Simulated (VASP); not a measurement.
# Density of states of V

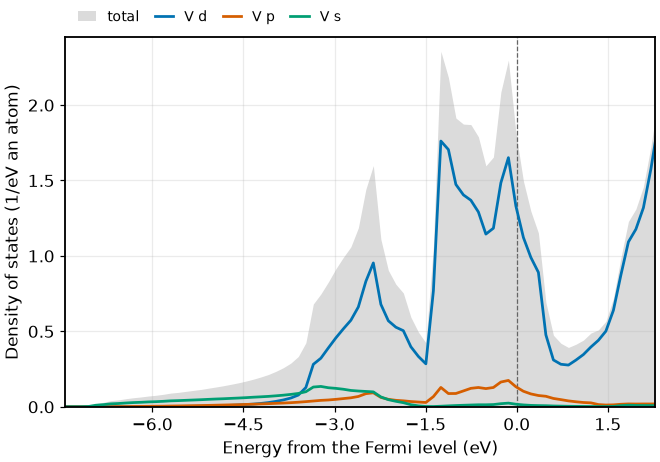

V, cubic, space group Im3̄m (No. 229); a = 2.980 Å. An r²SCAN calculation by VASP (18 × 18 × 18 k-points). The cell was relaxed with r²SCAN. Zero is the Fermi level.

The density of states at the Fermi level is 1.8 per eV and atom; within 0.3 eV of it the states are mostly V d (about 75 %). By $\gamma = \pi^2 k_B^2 N(E_F)/3$ this means an electronic heat capacity of 4.1 mJ/(mol K²) times the temperature, before electron–phonon coupling raises it. The filled states reach without a break from zero down to about −6.9 eV and hold 5 electrons an atom; taken together they are mostly V d (about 60 %). The run's other 8 electrons an atom lie deeper. The run allowed for magnetic moments and ended with none. Shares are parts of the total, and like the curves by orbital they count only what lies inside spheres round the atoms.

Run time: 73 s on 4 MPI ranks of Intel Xeon Platinum 8375C at 2.90GHz (Ice Lake), shared host (VASP, SCF and DOS, r2SCAN, spin-polarised, V, 1 atom, k-mesh 18×18×18, cutoff 400 eV).
